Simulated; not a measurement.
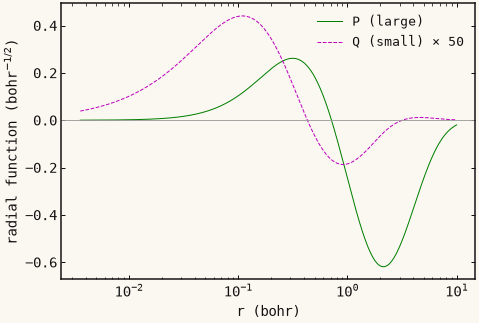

System: the neutral silicon atom, configuration [Ne] 3s2 3p2 (open shells shared over both j by 2j + 1). Theory: Dirac Kohn-Sham, BLYP, spin-unpolarised, spherical densities, finite nucleus (computed with the in-house radial solver).

The plot shows the large and small radial components of the 3p1/2 spinor.

### What does the plot show?

The spinor has κ = 1: the large component has l = 1 and 1 radial node (r = 0.715 bohr), the small one has l = 0. The small component carries 0.0027 % of the norm; ⟨r⟩ = 2.81 bohr and the eigenvalue is −3.95 eV.

Run time: the run behind this needed 0.11 s of wall time on one thread (processor not recorded).
